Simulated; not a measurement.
# Heat capacity of Na from its phonons

Sodium (Na) in the cubic space group Im3̄m, a = 4.222 Å. The phonons behind the curve were computed with r²SCAN by density-functional perturbation theory on 4 × 4 × 4 wavevectors (a plane-wave cutoff of 500 eV and 16 × 16 × 16 k-points), at the computed lattice constants.

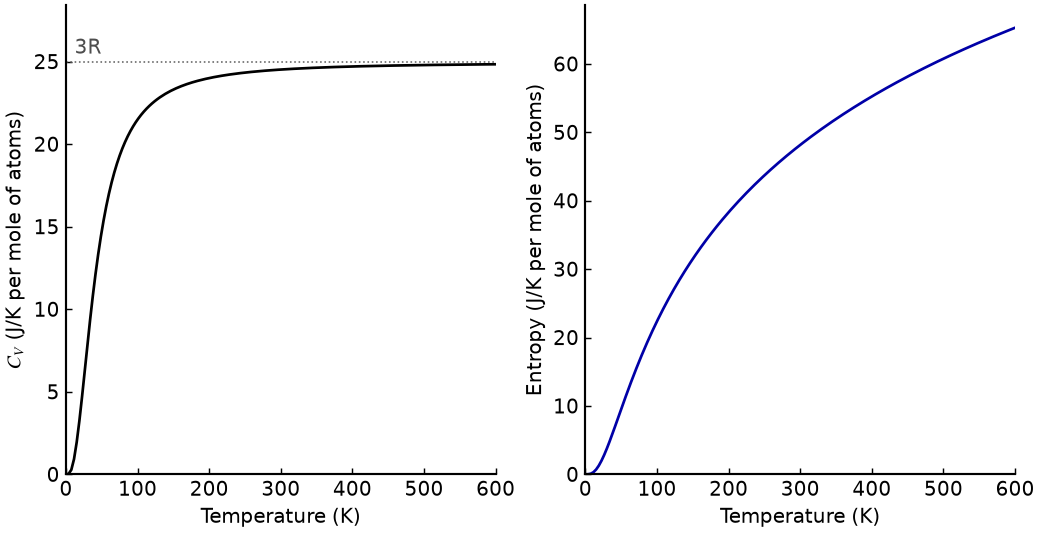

At 300 K the heat capacity is 24.5 J/K per mole of atoms, 98 % of the classical 3R = 24.9. It passes half of the classical value at 42 K. The highest phonon frequency is 134 cm⁻¹, which corresponds to 194 K: far below that temperature the stiffest modes are hardly excited. The vibrational entropy at 300 K is 48.2 J/K per mole of atoms. The calculation is harmonic and at constant volume, so a measured heat capacity at constant pressure lies somewhat higher at high temperature.

Run time: 9 min on 4 threads of Arm Neoverse V2, shared host (DFPT phonons, r2SCAN, Na, 1 atom, k-mesh 16×16×16, cutoff 500 eV, q-mesh 4×4×4).
